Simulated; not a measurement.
# CH5ClOSi: one molecule under many settings

Aim: run CH5ClOSi under a spread of inputs, and see what each costs and gives.

Program: an electronic-structure code, Gaussian basis. Level of theory: the settings change from run to run. These are calculated values, not measurements.

### 1 The geometry

The structure was relaxed beforehand with PBE0-D4 in a triple-zeta def2 set.

SMILES `OC([SiH3])Cl`, 9 atoms, charge 0, spin multiplicity 1.

Atoms are counted from 1 here; the program's logs count them from 0.

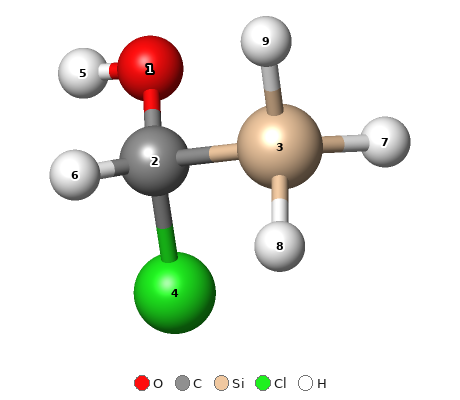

The geometry (oxygen red, carbon grey, silicon light orange, chlorine green, hydrogen white); atoms are numbered from 1 in the order of the file.

### 2 SVWN5/6-31++G**

Options: atoms shaken by 0.15 Å, density fitting with cc-pVTZ-jkfit, relativity set to scalar.

Contents of in.yaml:

```yaml
crystal:
  periodic: [false, false, false]
  atoms:
    - {symbol: O, position_ang: [0.320625, 1.800092, -0.630139]}
    - {symbol: C, position_ang: [-0.807237, 0.838077, 0.002047]}
    - {symbol: Si, position_ang: [0.814535, -0.825633, 0.327205]}
    - {symbol: Cl, position_ang: [-1.475382, -0.050895, -1.552112]}
    - {symbol: H, position_ang: [-0.418791, 2.443650, -0.614172]}
    - {symbol: H, position_ang: [-1.148851, 1.001784, 0.664078]}
    - {symbol: H, position_ang: [1.279444, -1.474985, -0.615919]}
    - {symbol: H, position_ang: [-0.374821, -2.256719, 0.924649]}
    - {symbol: H, position_ang: [1.522932, -0.679657, 1.560408]}
basis:
  gaussian: {orbitals: "6-31++G**", fitting: {mean_field: cc-pVTZ-jkfit}}
hamiltonian: {xc: {name: SVWN5}, pseudopotentials: {relativity: scalar}}
output: {forces: true}
```

Started as:

```sh
$ dft run in.yaml --threads 2 --pin off --events-out ev --progress --plain --max-ram 4352MiB
```

Output:

```text
Functional definition: SVWN5
  name "SVWN5"
  cite "Dirac, Proc. Camb. Phil. Soc. 26, 376 (1930) doi:10.1017/S0305004100016108"
  cite "Slater, Phys. Rev. 81, 385 (1951) doi:10.1103/PhysRev.81.385"
  cite "Vosko, Wilk & Nusair, Can. J. Phys. 58, 1200 (1980) doi:10.1139/p80-159"
  exchange = slater_x
  correlation = vwn5_c
550 factors; integrals over basis functions are off by at most 2.5e-1 eV
mean field evaluation 1: about -23497.9257 eV, gradient 6.8e1 eV
mean field evaluation 2: about -23410.6131 eV, gradient 1.6e2 eV
mean field evaluation 4: about -23506.8423 eV, gradient 3.2e1 eV
mean field evaluation 8: about -23509.1203 eV, gradient 2.7e-1 eV
mean field evaluation 16: about -23509.1223 eV, gradient 2.9e-5 eV
mean field -23509.12232989 eV, -863.9443105679 hartree, gradient 2.9e-5 eV, S^2 0.000000; 0 other end points of the search recorded, 0 dependent functions left out
the calculation of the forces begins
reference -23509.12241072 eV, -863.9443135383 hartree; 25, 25 occupied and 89, 89 virtual orbitals, 550 factors
Total energy: -23509.12241072 eV, -863.9443135383 hartree
Relativity: scalar
Atom 0 at     0.320625     1.800092    -0.630139 Å, force    -4.293810    -1.348011     2.443281 eV/Å
Atom 1 at    -0.807237     0.838077     0.002047 Å, force    21.894008   -10.877754   -32.133059 eV/Å
Atom 2 at     0.814535    -0.825633     0.327205 Å, force    -8.362112     2.752397     6.914544 eV/Å
Atom 3 at    -1.475382    -0.050895    -1.552112 Å, force    -0.371153     1.284052     2.033997 eV/Å
Atom 4 at    -0.418791     2.443650    -0.614172 Å, force     0.924623     1.498794    -0.854404 eV/Å
Atom 5 at    -1.148851     1.001784     0.664078 Å, force   -15.747732     7.631380    28.091343 eV/Å
Atom 6 at     1.279444    -1.474985    -0.615919 Å, force     3.259951    -3.463579    -6.539801 eV/Å
Atom 7 at    -0.374821    -2.256719     0.924649 Å, force     1.668792     2.085711    -0.824539 eV/Å
Atom 8 at     1.522932    -0.679657     1.560408 Å, force     1.027435     0.437010     0.868638 eV/Å
Dipole moment:     0.041222     0.332591     0.186818 e Å
```

It took 1.1 s on 2 threads of Arm Neoverse V2, shared host.

Largest force 40.376 eV/Å, dipole 1.84 D.

### 3 r2SCANh/STO-3G

Options: D3(BJ) dispersion.

Contents of in.yaml:

```yaml
crystal:
  periodic: [false, false, false]
  atoms:
    - {symbol: O, position_ang: [0.338512, 1.554730, -0.428564]}
    - {symbol: C, position_ang: [-0.474762, 0.481059, -0.135483]}
    - {symbol: Si, position_ang: [0.581901, -0.989971, 0.443696]}
    - {symbol: Cl, position_ang: [-1.404950, -0.083429, -1.601611]}
    - {symbol: H, position_ang: [-0.202273, 2.319660, -0.653474]}
    - {symbol: H, position_ang: [-1.264591, 0.733290, 0.578483]}
    - {symbol: H, position_ang: [1.509723, -1.363903, -0.648264]}
    - {symbol: H, position_ang: [-0.335005, -2.108351, 0.770447]}
    - {symbol: H, position_ang: [1.339946, -0.589487, 1.657569]}
basis:
  gaussian: {orbitals: STO-3G}
hamiltonian: {xc: {name: r2SCANh}, dispersion: d3bj}
```

The command is unchanged.

Output:

```text
Warning: the engine holds no damping parameters fitted to this dispersion correction and functional, so the run takes those fitted to r2scanh beside the three-body term, which d3bj leaves out (hamiltonian.dispersion, under Limitations)
Functional definition: r2SCANh
  name "r2SCANh"
  cite "Bursch, Neugebauer, Ehlert & Grimme, J. Chem. Phys. 156, 134105 (2022) doi:10.1063/5.0086040"
  cite "Furness, Kaplan, Ning, Perdew & Sun, J. Phys. Chem. Lett. 11, 8208 (2020) doi:10.1021/acs.jpclett.0c02405"
  cite "Furness, Kaplan, Ning, Perdew & Sun, J. Phys. Chem. Lett. 11, 9248 (2020) doi:10.1021/acs.jpclett.0c03077"
  parent r2scan
  parameter a = 0.1
  parameter k0 = 0.174
  parameter k1 = 0.065
  parameter a1 = 4.9479
  exchange = (1 - a)*r2scan_x(k0 = k0, k1 = k1, a1 = a1) + a*exact_x
  correlation = r2scan_c
407 factors; integrals over basis functions are off by at most 3.5e-5 eV
mean field evaluation 1: about -23292.7124 eV, gradient 2.2e1 eV
mean field evaluation 2: about -23292.6018 eV, gradient 2.5e1 eV
mean field evaluation 4: about -23294.4195 eV, gradient 3.9e-1 eV
mean field evaluation 8: about -23294.3860 eV, gradient 3.2e-2 eV
mean field -23294.38601623 eV, -856.0528965946 hartree, gradient 5.0e-5 eV, S^2 0.000000; 0 other end points of the search recorded, 0 dependent functions left out
reference -23294.38602165 eV, -856.0528967936 hartree; 25, 25 occupied and 8, 8 virtual orbitals, 407 factors
Total energy: -23294.44192013 eV, -856.0549510249 hartree
```

Wall time 1.2 s (2 threads of Arm Neoverse V2, shared host).

### 4 wPBEh/cc-pVTZ

Edit in.yaml of step 3 so:

```diff
@@ -13,3 +13,4 @@
 basis:
-  gaussian: {orbitals: STO-3G}
-hamiltonian: {xc: {name: r2SCANh}, dispersion: d3bj}
+  gaussian: {orbitals: cc-pVTZ}
+hamiltonian: {xc: {name: wPBEh}}
+output: {forces: true}
```

Same command.

Output:

```text
Functional definition: wPBEh
  name "wPBEh"
  cite "Heyd, Scuseria & Ernzerhof, J. Chem. Phys. 118, 8207 (2003) doi:10.1063/1.1564060"
  cite "Krukau, Vydrov, Izmaylov & Scuseria, J. Chem. Phys. 125, 224106 (2006) doi:10.1063/1.2404663"
  cite "Heyd & Scuseria, J. Chem. Phys. 120, 7274 (2004) doi:10.1063/1.1668634"
  cite "Ernzerhof & Perdew, J. Chem. Phys. 109, 3313 (1998) doi:10.1063/1.476928"
  cite "Perdew, Burke & Ernzerhof, Phys. Rev. Lett. 77, 3865 (1996) doi:10.1103/PhysRevLett.77.3865"
  parent pbe
  parameter a = 0.25
  parameter omega = 0.11/bohr
  exchange = wpbe_x - a*pbe_x_sr(omega) + a*exact_x_sr(omega)
  correlation = pbe_c
1223 factors; their error is unknown
105 factors; integrals over basis functions are off by at most 7.9e-7 eV
mean field evaluation 1: about -23553.8434 eV, gradient 4.5e1 eV
mean field evaluation 2: about -23548.0219 eV, gradient 7.1e1 eV
mean field evaluation 4: about -23557.6085 eV, gradient 2.6e0 eV
mean field evaluation 8: about -23557.6268 eV, gradient 4.1e-2 eV
mean field evaluation 16: about -23557.7293 eV, gradient 1.6e-4 eV
mean field -23557.72927971 eV, -865.7305830269 hartree, gradient 4.1e-5 eV, S^2 0.000000; 0 other end points of the search recorded, 0 dependent functions left out
the calculation of the forces begins
reference -23557.72931991 eV, -865.7305845044 hartree; 25, 25 occupied and 173, 173 virtual orbitals, 1223 factors
Total energy: -23557.72931991 eV, -865.7305845044 hartree
Atom 0 at     0.338512     1.554730    -0.428564 Å, force    -0.011325     0.071195    -0.021736 eV/Å
Atom 1 at    -0.474762     0.481059    -0.135483 Å, force    -0.032256     0.103758     0.115849 eV/Å
Atom 2 at     0.581901    -0.989971     0.443696 Å, force     0.027797    -0.023147     0.024018 eV/Å
Atom 3 at    -1.404950    -0.083429    -1.601611 Å, force    -0.089663    -0.034909    -0.125391 eV/Å
Atom 4 at    -0.202273     2.319660    -0.653474 Å, force     0.036556    -0.067921     0.024624 eV/Å
Atom 5 at    -1.264591     0.733290     0.578483 Å, force     0.033933    -0.010132    -0.036207 eV/Å
Atom 6 at     1.509723    -1.363903    -0.648264 Å, force     0.026251    -0.011968    -0.026120 eV/Å
Atom 7 at    -0.335005    -2.108351     0.770447 Å, force    -0.016606    -0.034580     0.009764 eV/Å
Atom 8 at     1.339946    -0.589487     1.657569 Å, force     0.025313     0.007703     0.035198 eV/Å
Dipole moment:    -0.075846     0.239645     0.281457 e Å
```

It took 5.5 s on 2 threads of Arm Neoverse V2, shared host; peak memory 0.49 GiB.

Largest force 0.159 eV/Å, dipole 1.81 D.

### 5 r2SCAN/aug-cc-pVDZ

Options: density fitting with def2-universal-jkfit, D3(BJ) with three-body dispersion, the search for lower states set to full.

Edit in.yaml of step 4 so:

```diff
@@ -13,4 +13,5 @@
 basis:
-  gaussian: {orbitals: cc-pVTZ}
-hamiltonian: {xc: {name: wPBEh}}
+  gaussian: {orbitals: aug-cc-pVDZ, fitting: {mean_field: def2-universal-jkfit}}
+hamiltonian: {xc: {name: r2SCAN}, dispersion: d3bjatm}
+scf: {lower_state_search: full}
 output: {forces: true}
```

The command is unchanged.

Output:

```text
Functional definition: r2SCAN
  name "r2SCAN"
  cite "Furness, Kaplan, Ning, Perdew & Sun, J. Phys. Chem. Lett. 11, 8208 (2020) doi:10.1021/acs.jpclett.0c02405"
  cite "Furness, Kaplan, Ning, Perdew & Sun, J. Phys. Chem. Lett. 11, 9248 (2020) doi:10.1021/acs.jpclett.0c03077"
  parent r2scan
  parameter k0 = 0.174
  parameter k1 = 0.065
  parameter a1 = 4.9479
  exchange = r2scan_x(k0 = k0, k1 = k1, a1 = a1)
  correlation = r2scan_c
498 factors; integrals over basis functions are off by at most 3.3e-1 eV
mean field evaluation 1: about -23556.3691 eV, gradient 5.4e1 eV
mean field evaluation 2: about -23556.3709 eV, gradient 5.4e1 eV
mean field evaluation 4: about -23562.4995 eV, gradient 1.1e1 eV
mean field evaluation 8: about -23562.7605 eV, gradient 7.4e-2 eV
mean field evaluation 16: about -23562.7592 eV, gradient 5.8e-5 eV
mean field -23562.75915374 eV, -865.9154274881 hartree, gradient 5.8e-5 eV, S^2 0.000000; 0 other end points of the search recorded, 0 dependent functions left out
the calculation of the forces begins
reference -23562.75917979 eV, -865.9154284456 hartree; 25, 25 occupied and 120, 120 virtual orbitals, 498 factors
Total energy: -23562.81174330 eV, -865.9173601189 hartree
Atom 0 at     0.338512     1.554730    -0.428564 Å, force     0.468156     0.188240    -0.050593 eV/Å
Atom 1 at    -0.474762     0.481059    -0.135483 Å, force     0.031380    -0.109938     0.336341 eV/Å
Atom 2 at     0.581901    -0.989971     0.443696 Å, force     0.108841    -0.114136     0.064797 eV/Å
Atom 3 at    -1.404950    -0.083429    -1.601611 Å, force    -0.328280    -0.148036    -0.497084 eV/Å
Atom 4 at    -0.202273     2.319660    -0.653474 Å, force    -0.158827     0.200589    -0.061578 eV/Å
Atom 5 at    -1.264591     0.733290     0.578483 Å, force    -0.210875     0.086584     0.160734 eV/Å
Atom 6 at     1.509723    -1.363903    -0.648264 Å, force     0.111844    -0.036026    -0.146795 eV/Å
Atom 7 at    -0.335005    -2.108351     0.770447 Å, force    -0.122008    -0.132858     0.034139 eV/Å
Atom 8 at     1.339946    -0.589487     1.657569 Å, force     0.099771     0.065581     0.160040 eV/Å
Dipole moment:    -0.064649     0.227327     0.292193 e Å
```

It took 5.5 s on 2 threads of Arm Neoverse V2, shared host.

Largest force 0.614 eV/Å, dipole 1.81 D.

### 6 B3LYP5/STO-3G

Options: atoms shaken by 0.15 Å, a grid of angular degree 23, high accuracy, the search for lower states set to off.

Contents of in.yaml:

```yaml
crystal:
  periodic: [false, false, false]
  atoms:
    - {symbol: O, position_ang: [0.326901, 1.687180, -0.303657]}
    - {symbol: C, position_ang: [-0.549948, 0.522942, 0.055726]}
    - {symbol: Si, position_ang: [0.576634, -0.867347, 0.440929]}
    - {symbol: Cl, position_ang: [-1.687493, 0.103409, -1.944334]}
    - {symbol: H, position_ang: [-0.510443, 2.155195, -0.456958]}
    - {symbol: H, position_ang: [-1.322522, 0.630052, 0.539064]}
    - {symbol: H, position_ang: [1.709627, -1.309440, -0.500805]}
    - {symbol: H, position_ang: [-0.142853, -2.202911, 1.036156]}
    - {symbol: H, position_ang: [1.276458, -0.566488, 1.620578]}
basis:
  gaussian: {orbitals: STO-3G, final_grid: {core_spheres: 8, valence_spheres: 7, degree: 23}}
hamiltonian: {xc: {name: B3LYP5}}
accuracy: high
scf: {lower_state_search: off}
```

Launched as before.

Output:

```text
Functional definition: B3LYP5
  name "B3LYP5"
  cite "Stephens, Devlin, Chabalowski & Frisch, J. Phys. Chem. 98, 11623 (1994) doi:10.1021/j100096a001"
  cite "Becke, Phys. Rev. A 38, 3098 (1988) doi:10.1103/PhysRevA.38.3098"
  cite "Lee, Yang & Parr, Phys. Rev. B 37, 785 (1988) doi:10.1103/PhysRevB.37.785"
  cite "Vosko, Wilk & Nusair, Can. J. Phys. 58, 1200 (1980) doi:10.1139/p80-159"
  parameter a0 = 0.2
  parameter ax = 0.72
  parameter ac = 0.81
  exchange = (1 - a0 - ax)*slater_x + ax*b88_x + a0*exact_x
  correlation = (1 - ac)*vwn5_c + ac*lyp_c
these checks for a lower state are left out or cut short: stability, starts, cluster_reference, orbital_swaps, neighbouring_geometries, increment
653 factors; integrals over basis functions are off by at most 2.7e-8 eV
mean field evaluation 1: about -23283.9598 eV, gradient 2.8e1 eV
mean field evaluation 2: about -23272.4863 eV, gradient 5.7e1 eV
mean field evaluation 4: about -23287.9186 eV, gradient 3.7e0 eV
mean field evaluation 8: about -23287.9268 eV, gradient 3.2e-2 eV
mean field evaluation 16: about -23287.9268 eV, gradient 1.0e-6 eV
mean field -23287.92683836 eV, -855.8155261861 hartree, gradient 4.4e-8 eV, S^2 0.000000; 0 other end points of the search recorded, 0 dependent functions left out
reference -23287.92687926 eV, -855.8155276891 hartree; 25, 25 occupied and 8, 8 virtual orbitals, 653 factors
Total energy: -23287.92687926 eV, -855.8155276891 hartree
Checks for a lower state left out: stability, starts, cluster_reference, orbital_swaps, neighbouring_geometries, increment
```

Wall time 0.35 s (2 threads of Arm Neoverse V2, shared host).

(Part 1 of 2 ends here.)
